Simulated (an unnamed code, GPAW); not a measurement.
**CdCl2 (model structure) sheet: optical absorption**

A sheet has no bulk dielectric constant, so the results for CdCl2 (model structure) are given per area. The structure is a model built here, which may or may not match a known phase. The cell is first relaxed with the unnamed code.

Program: GPAW 26.7.0. Level of theory: DFT, PBE, plane-wave PAW (GPAW data sets), scalar-relativistic, RPA, optical limit. Results are calculated unless marked as measured.

### Step 1. The structure

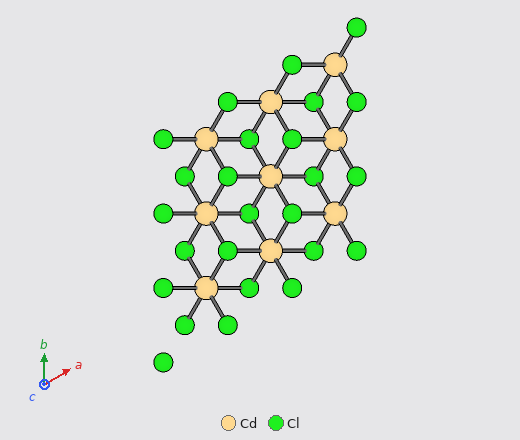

The cell as given, from above (cadmium orange, chlorine green). 3×3×1 cells are drawn. Bonds to atoms that aren't drawn are left out. Some periodic images of atoms are drawn too.

The cell holds 3 atoms: 1 Cd and 2 Cl. Its edges and angles: a = 3.617 Å, b = 3.617 Å, c = 29.498 Å, α = 90.0°, β = 90.0°, γ = 60.0°. All Br replaced by Cl in a single layer of CdBr2. Vacuum lies along c. The height across the vacuum is the one that the program set for its solve, not the one typed.

Coordinates:

```cif
data_structure
_symmetry_space_group_name_H-M 'P 1'
_symmetry_Int_Tables_number 1
_cell_length_a 3.6167
_cell_length_b 3.6167
_cell_length_c 29.4982
_cell_angle_alpha 90.000
_cell_angle_beta 90.000
_cell_angle_gamma 60.000
_cell_volume 334.16
loop_
_atom_site_label
_atom_site_type_symbol
_atom_site_fract_x
_atom_site_fract_y
_atom_site_fract_z
_atom_site_occupancy
Cd1 Cd 0.66667 0.66667 0.32395 1
Cl2 Cl 0.00000 0.00000 0.37224 1
Cl3 Cl 0.33333 0.33333 0.27565 1
```

### Step 2. Relaxation

The structure was built or cut out here, so it is relaxed before any spectrum is computed.

This step: DFT, PBE, plane-wave PAW, default files, scalar-relativistic, relaxation (unnamed code).

input.yaml

```yaml
crystal:
  lattice:
    - [3.6167187466, -2.9e-09, 0.0]
    - [1.8083593758, 3.1321703115, 0.0]
    - [0.0, 0.0, 19.11166667]
  atoms:
    - { symbol: Cd, position: [0.6666666667, 0.6666666667, 0.5] }
    - { symbol: Cl, position: [0.0, 0.0, 0.57453876] }
    - { symbol: Cl, position: [0.3333333333, 0.3333333333, 0.42546124] }
  periodic: [true, true, false]
kpoints:
  mp_grid: { grid: [7, 7, 1] }
scf:
  occupations: { method: fermi_dirac, width: 0.05 }
hamiltonian:
  xc: pbe
output:
  forces: true
  stress: true
relax:
  f_tol: 0.02
  max_steps: 50
  cell: {}
```

Command:

```console
$ dft run input.yaml --threads 1 --pin off --max-ram 4096MiB --backend cpu --events-out ev --progress --plain --runs-dir out
```

Numbers of over 12 decimals in the logs are rounded to 6 here.

Output:

```text
Warning: crystal.periodic: the lattice vector that does not repeat stood 0.000° off the slab's normal, 19.112 Å along it as the deck builds it. The run solves the slab on a vector along the normal, 29.498 Å long, with every atom where it was (on the deck's vector they left 16.26 Å outside them, and the widest stretch free of ions among them is 1.42 Å). A fractional position that the run reports is one of the run's ce [...]
crystal.periodic: the lattice vector that does not repeat stood 0.000° off the slab's normal, 19.112 Å along it as the deck builds it. The run solves the slab on a vector along the normal, 29.498 Å long, with every atom where it was (on the deck's vector they left 16.26 Å outside them, and the widest stretch free of ions among them is 1.42 Å). A fractional position that the run reports is one of the run's cell, which [...]
Engine: dft, aarch64-unknown-linux-gnu
Pseudopotentials: kind: paw
Pseudopotential: Cd, paw, valence charge 20, recommended cutoff 420 eV (normal), Cd.paw
Pseudopotential: Cl, paw, valence charge 7, recommended cutoff 420 eV (normal), Cl.paw
Functional definition: PBE
  parameter kappa = 0.804
  parameter beta = 0.066725
  exchange = pbe_x(kappa = kappa, mu = beta*pi^2/3)
  correlation = pbe_c(beta = beta)
Crystal: 3 atoms, lattice volume = 334.161 Å³
Basis set: ecut = 420 eV, 6423 PW (Γ), exchange–correlation on 50×50×400 points (8 copies of the dense FFT grid, shifted against one another)
Bands: 21, of which v1, the nominal top of the filled ones, is band 17 counted from 1 (16 counted from 0)
Symmetry: 12 space group operations
Space group: P-3m1 (ITA 164), of the structure as read, at distance tolerance 6.9e-5 Å
k-points: 8 of 49
Non-local potential: Cd, projectors of the file, l = 0: 3, l = 1: 2, l = 2: 2, l = 3: 1
Non-local potential: Cl, projectors of the file, l = 0: 2, l = 1: 2, l = 2: 2
PAW form: soft (Blöchl's): semilocal exchange-correlation on the pseudo side does not see the compensation charge
PAW one-centre angular grid: Cd, 590 points (default); XC on 64 Gauss nodes
PAW one-centre angular grid: Cl, 110 points (default); XC on 64 Gauss nodes
Initial density: superposition of atomic densities (neutral atoms: chi_scale 0, normalization atom), corrected by the library's trained network
Initial wavefunctions: pseudopotential atomic-orbital guess
Functional: x = pbe(κ = 0.804, μ = 0.219515), c = pbe(β = 0.066725)
SCF iter   1: F=—  HF=-10416.375789 eV  |F-HF|=—  |Δ(HF+E_count)|=         —  Δρ=4.42e-4  dr2=8.38e-4  ethr=1.77e-3  ⟨swp⟩=15.9  Hψ=1448  notcnv=0
preconditioner: auto → none  [insulator: Δε(μ)=4.490 eV  Ē_g=13.005 eV  σ=0.050 eV  W_gap=1.00  n_scr=16 (ndim 8)  ℏωp=10.4 eV  f_vac=0.786  D(μ)=0.00/eV (n_scr^D=0)  ε∞_Penn≈1.6]
SCF iter   2: F=—  HF=-10416.376989 eV  |F-HF|=—  |Δ(HF+E_count)|=   1.20e-3  Δρ=2.73e-4  dr2=2.90e-4  ethr=2.46e-6  ⟨swp⟩=4.1  Hψ=600  notcnv=0
SCF iter   3: F=—  HF=-10416.377087 eV  |F-HF|=—  |Δ(HF+E_count)|=   9.82e-5  Δρ=1.13e-4  dr2=5.20e-5  ethr=8.54e-7  ⟨swp⟩=3.2  Hψ=337  notcnv=0
SCF iter   4: F=—  HF=-10416.377163 eV  |F-HF|=—  |Δ(HF+E_count)|=   7.63e-5  Δρ=4.68e-5  dr2=5.01e-6  ethr=1.53e-7  ⟨swp⟩=3.1  Hψ=393  notcnv=0
SCF iter   5: F=—  HF=-10416.377173 eV  |F-HF|=—  |Δ(HF+E_count)|=   9.75e-6  Δρ=1.11e-5  dr2=6.17e-7  ethr=1.47e-8  ⟨swp⟩=2.6  Hψ=342  notcnv=0
SCF iter   6: F=-10416.377177 eV  HF=-10416.377177 eV  |F-HF|=1.14e-7  |Δ(HF+E_count)|=   4.34e-6  Δρ=2.70e-6  dr2=2.80e-8  ethr=2.94e-10  ⟨swp⟩=5.1  Hψ=968  notcnv=0
SCF 1 converged in 6 iterations: F = -10416.377177 eV  dr2 = 2.80e-8
  greatest PAW one-centre occupation: 1.000 electrons in one spin orbital (limit 2), on the Cd atom at site 0 (counted from 0), in its partial waves of l = 0
relax step   1: F+E_penalty+E_count = -10416.37717736 eV  Δ(F+E_penalty+E_count) = +0.000e0 eV  max|allowed force component| = 1.236e0 eV/Å  Δτ_max = 0.0000 Å  P = +7.354 N/m  Ω = 334.161 Å³  fix = [c, alpha, beta]  reactions: c +0.000 N/m  (6 SCF iters, dr2 threshold 1.00e-7 eV, accepted)
Crystal: 3 atoms, lattice volume = 359.160 Å³
Basis set: ecut = 420 eV, 7059 PW (Γ), exchange–correlation on 50×50×400 points (8 copies of the dense FFT grid, shifted against one another)
Initial density: handed on by an earlier stage of this run
Initial wavefunctions: those handed on with the density
iter 1 solved again at ethr=1.13e-4 eV; its pass at ethr=3.10e-3 eV (dr2=3.83e-2 eV) is discarded
SCF iter   1: F=—  HF=-10416.713055 eV  |F-HF|=—  |Δ(HF+E_count)|=         —  Δρ=2.19e-3  dr2=3.84e-2  ethr=1.13e-4  ⟨swp⟩=2.4  Hψ=1353  notcnv=0
preconditioner: auto → none  [insulator: Δε(μ)=3.921 eV  Ē_g=12.352 eV  σ=0.050 eV  W_gap=1.00  n_scr=16 (ndim 8)  ℏωp=10.0 eV  f_vac=0.781  D(μ)=0.00/eV (n_scr^D=0)  ε∞_Penn≈1.7]
SCF iter   2: F=—  HF=-10416.705623 eV  |F-HF|=—  |Δ(HF+E_count)|=   7.43e-3  Δρ=1.20e-3  dr2=9.07e-3  ethr=1.13e-4  ⟨swp⟩=2.9  Hψ=295  notcnv=0
SCF iter   3: F=—  HF=-10416.703675 eV  |F-HF|=—  |Δ(HF+E_count)|=   1.95e-3  Δρ=5.81e-4  dr2=6.11e-4  ethr=2.67e-5  ⟨swp⟩=2.4  Hψ=294  notcnv=0
SCF iter   4: F=—  HF=-10416.703974 eV  |F-HF|=—  |Δ(HF+E_count)|=   2.99e-4  Δρ=1.46e-4  dr2=4.52e-5  ethr=1.80e-6  ⟨swp⟩=2.1  Hψ=276  notcnv=0
SCF iter   5: F=—  HF=-10416.703990 eV  |F-HF|=—  |Δ(HF+E_count)|=   1.66e-5  Δρ=3.19e-5  dr2=2.58e-6  ethr=1.33e-7  ⟨swp⟩=3.1  Hψ=330  notcnv=0
SCF iter   6: F=—  HF=-10416.703993 eV  |F-HF|=—  |Δ(HF+E_count)|=   2.59e-6  Δρ=1.38e-5  dr2=5.48e-7  ethr=8.82e-10  ⟨swp⟩=6.9  Hψ=822  notcnv=0
SCF iter   7: F=-10416.703993 eV  HF=-10416.703993 eV  |F-HF|=1.97e-8  |Δ(HF+E_count)|=   1.33e-7  Δρ=3.02e-6  dr2=1.23e-8  ethr=8.82e-10  ⟨swp⟩=5.0  Hψ=605  notcnv=0
SCF 2 converged in 7 iterations: F = -10416.703993 eV  dr2 = 1.23e-8
relax step   2: F+E_penalty+E_count = -10416.70399284 eV  Δ(F+E_penalty+E_count) = -3.268e-1 eV  max|allowed force component| = 1.726e-1 eV/Å  Δτ_max = 0.1210 Å  P = +1.317 N/m  Ω = 359.160 Å³  energy of the carried Pulay correction = -9.694e-4 eV  fix = [c, alpha, beta]  reactions: c +0.000 N/m  (7 SCF iters, dr2 threshold 3.00e-7 eV, accepted)
Crystal: 3 atoms, lattice volume = 377.890 Å³
Basis set: ecut = 420 eV, 7347 PW (Γ), exchange–correlation on 50×50×400 points (8 copies of the dense FFT grid, shifted against one another)
iter 1 solved again at ethr=3.36e-5 eV; its pass at ethr=3.10e-3 eV (dr2=1.14e-2 eV) is discarded
SCF iter   1: F=—  HF=-10416.757231 eV  |F-HF|=—  |Δ(HF+E_count)|=         —  Δρ=1.44e-3  dr2=1.21e-2  ethr=3.36e-5  ⟨swp⟩=3.6  Hψ=1265  notcnv=0
preconditioner: auto → none  [insulator: Δε(μ)=3.875 eV  Ē_g=12.400 eV  σ=0.050 eV  W_gap=1.00  n_scr=16 (ndim 8)  ℏωp=9.7 eV  f_vac=0.787  D(μ)=0.00/eV (n_scr^D=0)  ε∞_Penn≈1.6]
SCF iter   2: F=—  HF=-10416.754443 eV  |F-HF|=—  |Δ(HF+E_count)|=   2.79e-3  Δρ=7.22e-4  dr2=2.24e-3  ethr=3.36e-5  ⟨swp⟩=2.1  Hψ=249  notcnv=0
SCF iter   3: F=—  HF=-10416.754006 eV  |F-HF|=—  |Δ(HF+E_count)|=   4.37e-4  Δρ=3.29e-4  dr2=3.83e-4  ethr=6.60e-6  ⟨swp⟩=2.9  Hψ=269  notcnv=0
SCF iter   4: F=—  HF=-10416.753979 eV  |F-HF|=—  |Δ(HF+E_count)|=   2.67e-5  Δρ=1.37e-4  dr2=6.41e-5  ethr=1.13e-6  ⟨swp⟩=2.8  Hψ=280  notcnv=0
SCF iter   5: F=—  HF=-10416.753947 eV  |F-HF|=—  |Δ(HF+E_count)|=   3.16e-5  Δρ=4.00e-5  dr2=4.12e-6  ethr=1.89e-7  ⟨swp⟩=2.6  Hψ=301  notcnv=0
SCF iter   6: F=-10416.753948 eV  HF=-10416.753948 eV  |F-HF|=2.46e-8  |Δ(HF+E_count)|=   7.32e-7  Δρ=5.01e-6  dr2=9.53e-8  ethr=8.82e-10  ⟨swp⟩=5.1  Hψ=978  notcnv=0
SCF 3 converged in 6 iterations: F = -10416.753948 eV  dr2 = 9.53e-8
relax step   3: F+E_penalty+E_count = -10416.75394795 eV  Δ(F+E_penalty+E_count) = -4.996e-2 eV  max|allowed force component| = 5.145e-2 eV/Å  Δτ_max = 0.0699 Å  P = +0.482 N/m  Ω = 377.890 Å³  energy of the carried Pulay correction = -1.651e-3 eV  fix = [c, alpha, beta]  reactions: c +0.000 N/m  (6 SCF iters, dr2 threshold 3.00e-7 eV, accepted)
[...]
relax step   4: F+E_penalty+E_count = -10416.76126399 eV  Δ(F+E_penalty+E_count) = -7.316e-3 eV  max|allowed force component| = 8.334e-5 eV/Å  Δτ_max = 0.0364 Å  P = +0.048 N/m  Ω = 388.404 Å³  energy of the carried Pulay correction = -2.019e-3 eV  fix = [c, alpha, beta]  reactions: c +0.000 N/m  (6 SCF iters, dr2 threshold 3.00e-7 eV, accepted)
[...]
relax step   5: F+E_penalty+E_count = -10416.76308441 eV  Δ(F+E_penalty+E_count) = -1.820e-3 eV  max|allowed force component| = 2.682e-4 eV/Å  Δτ_max = 0.0000 Å  P = +0.058 N/m  Ω = 388.404 Å³  fix = [c, alpha, beta]  reactions: c +0.000 N/m  stress off target by 5.84e-2 N/m on what of the cell is left free  SCF on the basis re-selected at this cell (its energy is not comparable with the rows above)  (7 SCF iters)
[...]
relax step   6: F+E_penalty+E_count = -10416.76312527 eV  Δ(F+E_penalty+E_count) = -4.086e-5 eV  max|allowed force component| = 6.703e-4 eV/Å  Δτ_max = 0.0025 Å  P = +0.008 N/m  Ω = 389.410 Å³  energy of the carried Pulay correction = -3.199e-5 eV  fix = [c, alpha, beta]  reactions: c +0.000 N/m  (5 SCF iters, dr2 threshold 5.16e-9 eV, accepted)
iter 1 solved again at ethr=6.98e-6 eV; its pass at ethr=3.10e-3 eV (dr2=2.37e-3 eV) is discarded
SCF iter   1: F=—  HF=-10416.763150 eV  |F-HF|=—  |Δ(HF+E_count)|=         —  Δρ=4.24e-6  dr2=2.27e-8  ethr=6.98e-6  ⟨swp⟩=3.8  Hψ=1796  notcnv=0
eigensolver tolerance schedule: the retry pair's looser diagonalisation over-reported the residual by 104805.62 of it (diagonalisation noise at an unbounded share of the residual, at the tolerance the schedule requests for it); recorded, not acted on — ethr = c·dr2/N_el stays at c = 1.0e-1
preconditioner: auto → none  [insulator: Δε(μ)=3.902 eV  Ē_g=12.363 eV  σ=0.050 eV  W_gap=1.00  n_scr=16 (ndim 8)  ℏωp=9.6 eV  f_vac=0.789  D(μ)=0.00/eV (n_scr^D=0)  ε∞_Penn≈1.6]
SCF iter   2: F=—  HF=-10416.763155 eV  |F-HF|=—  |Δ(HF+E_count)|=   4.87e-6  Δρ=2.25e-6  dr2=1.21e-8  ethr=6.66e-11  ⟨swp⟩=6.1  Hψ=703  notcnv=0
SCF iter   3: F=—  HF=-10416.763156 eV  |F-HF|=—  |Δ(HF+E_count)|=   1.09e-6  Δρ=1.52e-6  dr2=2.97e-9  ethr=3.55e-11  ⟨swp⟩=2.0  Hψ=206  notcnv=0
SCF iter   4: F=—  HF=-10416.763158 eV  |F-HF|=—  |Δ(HF+E_count)|=   1.79e-6  Δρ=4.85e-7  dr2=1.11e-9  ethr=8.73e-12  ⟨swp⟩=3.0  Hψ=372  notcnv=0
SCF iter   5: F=—  HF=-10416.763158 eV  |F-HF|=—  |Δ(HF+E_count)|=   2.33e-7  Δρ=1.43e-7  dr2=5.51e-11  ethr=3.28e-12  ⟨swp⟩=2.5  Hψ=268  notcnv=0
SCF iter   6: F=-10416.763158 eV  HF=-10416.763158 eV  |F-HF|=8.23e-9  |Δ(HF+E_count)|=   3.64e-8  Δρ=3.97e-8  dr2=2.33e-12  ethr=1.00e-12  ⟨swp⟩=8.8  Hψ=1002  notcnv=0
SCF 7 converged in 6 iterations: F = -10416.763158 eV  dr2 = 2.33e-12
relax step   7: F+E_penalty+E_count = -10416.76315820 eV  Δ(F+E_penalty+E_count) = -3.293e-5 eV  max|allowed force component| = 6.826e-4 eV/Å  Δτ_max = 0.0000 Å  P = +0.008 N/m  Ω = 389.410 Å³  fix = [c, alpha, beta]  reactions: c +0.000 N/m  stress off target by 7.76e-3 N/m on what of the cell is left free  SCF on the basis re-selected at this cell (its energy is not comparable with the rows above)  (6 SCF iters)
basis re-selected at this cell: Δ(F+E_penalty+E_count) = -3.293e-5 eV, ΔP = -0.000 N/m vs the last step (what re-selecting the basis moved, of the pressure what is left beyond the Pulay correction that the steps carried, after the strain that the cell walked since its last selection, with what the two solves' SCF thresholds leave and, on support functions, any second-order correction that the steps lacked; it is no m [...]
SCF converged after 6 iterations
Free energy (F): -10416.763158 eV
Harris-Foulkes:  -10416.763158 eV  (|F-HF|=8.23e-9)
Internal energy: -10416.763158 eV  (E = F + TS)
E sigma→0 (E₀):  -10416.763158 eV
Fermi energy:    -6.025304 eV
--- Per-component energies (eV) ---
  E_band       = -966.634653
  E_kinetic    = 825.490271
  E_local      = -53061.370631  (includes V_loc(G=0)·N_el)
  E_nonlocal   = 92.460097
  E_hartree    = 26088.653216
  E_xc         = -389.514041
  E_vxc        = -463.676858  (∫ρ·V_xc dr)
  E_paw        = -5403.686131  (= ΣΔE_a)
  E_vpaw       = -536.844155  (= ΣTr[D̂ρ^β])
  E_aug_tail   = 0.000192  (compensation charges beyond the density's cutoff)
  E_ewald      = 21431.203869
  E_smearing   = -0.000000  (= −TS)
  E_closure    = 0.000000  (closes the sum)
  Σ components = -10416.763158   (vs F -10416.763158, Δ=0.00e0)
--- Forces (eV/Å), atoms counted from 1 ---
  atom   1  Cd    -0.00000000    -0.00000000     0.00000000
  atom   2  Cl    -0.00000000     0.00000000    -0.00068264
  atom   3  Cl    -0.00000000    -0.00000000     0.00068264
  max |Σ_I F_I| component: 1.85e-17 eV/Å
--- 2D stress c σ (N/m, compression-positive) ---
        0.007761      -0.000000      -0.000000
        0.000000       0.007761      -0.000000
       -0.000000      -0.000000       0.000000
  P = ½ c Tr σ = 0.0078 N/m
--- Relaxed structure (5 steps of the walk, 5 accepted, 2 SCFs on fresh bases) ---
  F+E_penalty+E_count = -10416.76315820 eV   max|allowed force component| = 6.826e-4 eV/Å   (the final SCF, on the basis selected at the relaxed cell)
  cell:  # Å, volume = 389.4102 Å³
    - [3.904274, -3.1234200953590548e-9, 0]
    - [1.952137, 3.381201, 0]
    - [0, 0, 29.498240]
  atoms:
    - { symbol: Cd, position: [0.666667, 0.666667, 0.323946] }
    - { symbol: Cl, position: [0.0, 2.498858715107293e-19, 0.372653] }
    - { symbol: Cl, position: [0.333333, 0.333333, 0.275239] }
```

Elapsed: 29 s, on 1 thread of Arm Neoverse V1, shared host; peak memory 0.49 GiB.

With the open boundary the program solves in a cell lengthened to 29.5 Å along the normal; volumes below are of that cell.

Step by step:

```
step  energy less that of the first step (eV)  largest force component (eV/Å)  volume (Å³)
   1                                   0.0000                          1.2363       334.16
   2                                  -0.3268                          0.1726       359.16
   3                                  -0.3768                          0.0514       377.89
   4                                  -0.3841                          0.0001       388.40
  5*                                  -0.3859                          0.0003       388.40
   6                                  -0.3859                          0.0007       389.41
  7*                                  -0.3860                          0.0007       389.41
```

Relaxation steps marked * repeat the geometry before them on a plane-wave basis chosen anew for their cell, so energy and pressure can jump there.

The run keeps the 12 symmetry operations that it works with, so distortions that break them were not tested.

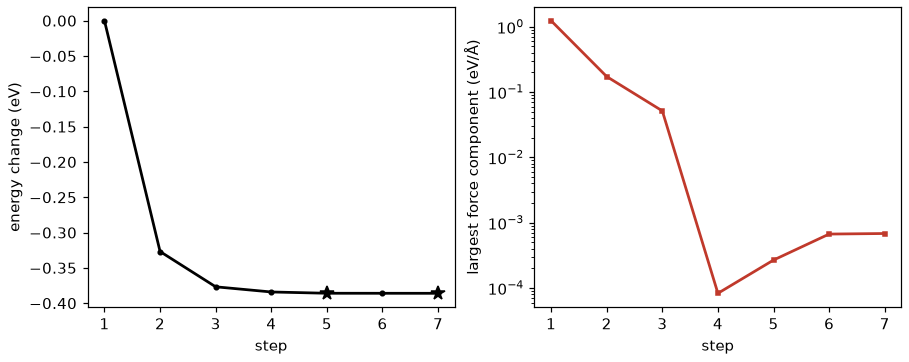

Energy and largest force along the relaxation. Stars mark steps on a basis chosen anew.

```
cell as run  before  after  change
      a (Å)   3.617  3.904  +8.0 %
      b (Å)   3.617  3.904  +8.0 %
```

The atoms that moved most (Å, along periodic axes as changes of fractional coordinates times the final cell, across vacuum about the mean position):

```
atom     dx     dy      dz  length
 Cl2  0.000  0.000   0.012   0.012
 Cl3  0.000  0.000  -0.012   0.012
```

Final coordinates:

```
Cd Cl
1.0
     3.90427    0.00000    0.00000
     1.95214    3.38120    0.00000
     0.00000    0.00000   29.49824
Cd Cl
1 2
Direct
  0.66667 0.66667 0.32395
  0.00000 0.00000 0.37265
  0.33333 0.33333 0.27524
```

The relaxation ends with a largest force component of 6.8e-4 eV/Å.

(Continued in part 2 of 2.)

[Machine, clock and banner lines and Python warnings are left out of the logs.]

[Logs are printed without paths, hosts, clocks, repeated set-up lines and the standing remarks that a program may print on its own settings, such as how far it seeks lower states.]

[Hosts, paths, dates, database ids (printed as entryN), source tags and the programs' standing remarks are cut or masked in the printed files.]
